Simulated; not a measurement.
# Relaxation around Sb on the Ca site in CaO

Sb on the Ca site in CaO, a crystal with space group Fm3̄m: charge state +1, in a supercell of 54 atoms. The atoms were relaxed with r²SCAN.

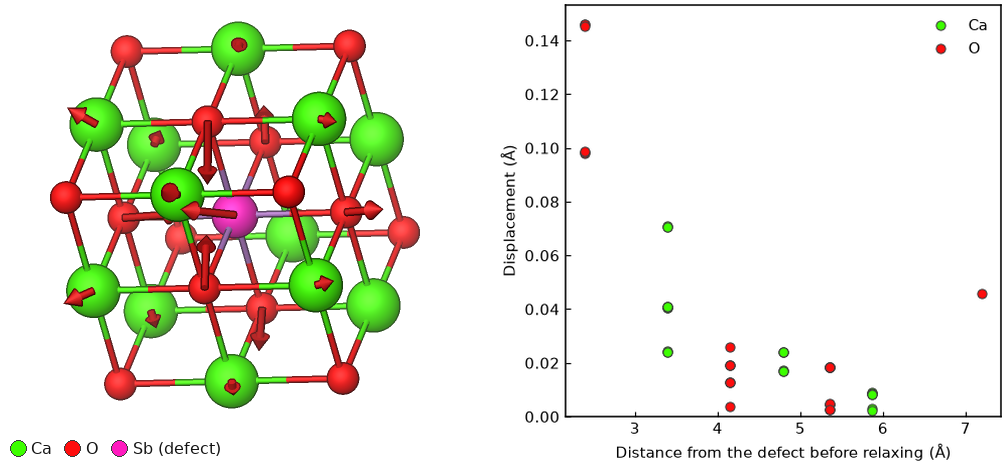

Left: the surroundings of the defect before relaxing, with arrows 10 times as long as the displacements. Right: how far each other atom moves.

The nearest neighbours of the Sb atom are six O. Some of them move toward it and others away: O from 2.40 Å to 2.18–2.57 Å. Sb itself leaves the site's centre by 0.14 Å. The largest displacement of another atom is 0.15 Å; beyond 5.1 Å, half the shortest distance between a defect and its periodic image, no atom moves by more than 0.05 Å.

Cost of the run (relaxation of atoms, r2SCAN, Ca26SbO27, 54 atoms, charge +1, k-mesh 1×1×1, cutoff 500 eV): 2.8 min of wall time on 4 threads of Arm Neoverse V1, shared host.
